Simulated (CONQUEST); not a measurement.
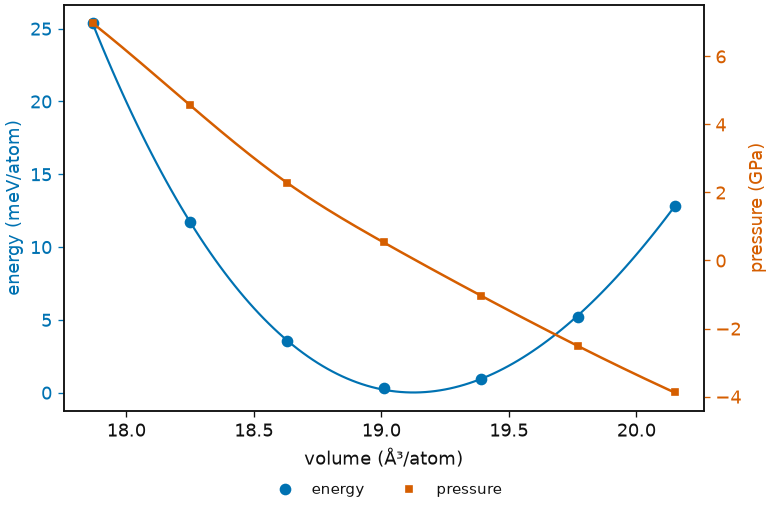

**Figure.** Energy and pressure against volume for Ba₂CuHgO₄, space group P4/mmm (No. 123).

A third-order Birch–Murnaghan fit gives V0 = 19.13 Å³/atom, B0 = 84.1 GPa and B′ = 5.8. The energy is 25.36 meV/atom at volume 17.87 Å³/atom and 12.82 meV/atom at 20.15 Å³/atom; the lowest computed point is at volume 19.01 Å³/atom (0.31 meV/atom), in a single well. The pressure falls from 6.97 GPa at volume 17.87 Å³/atom to −3.88 GPa at 20.15 Å³/atom, and changes sign near 19.14 Å³/atom.

How it was computed, with CONQUEST 1.3: DFT in numerical atomic orbitals with pseudopotentials, no spin polarisation; energies at scaled volumes of the given cell, shape and fractions fixed, counted from the fit's minimum, third-order Birch-Murnaghan fit. Level: PBE.

```
         setting                            value
          k mesh                            7×7×3
     occupations                      Fermi–Dirac
  smearing width                          0.05 eV
      potentials                PseudoDojo NC PBE
program settings  basis DZ, grid points 48,48,108
```

Cell as given: a = 3.934 Å, b = 3.934 Å, c = 9.828 Å, α = 90.00°, β = 90.00°, γ = 90.00°; 8 atoms.

Note: small atomic basis; spin-orbit coupling left out, heavy elements; shape and atomic fractions are frozen while scaling, which makes layered, chain and framework solids too stiff.

The PBE equation of state behind this took 31 min on one thread of AMD EPYC 7R43 (Zen 3). The host was shared with other jobs, which can slow a run.
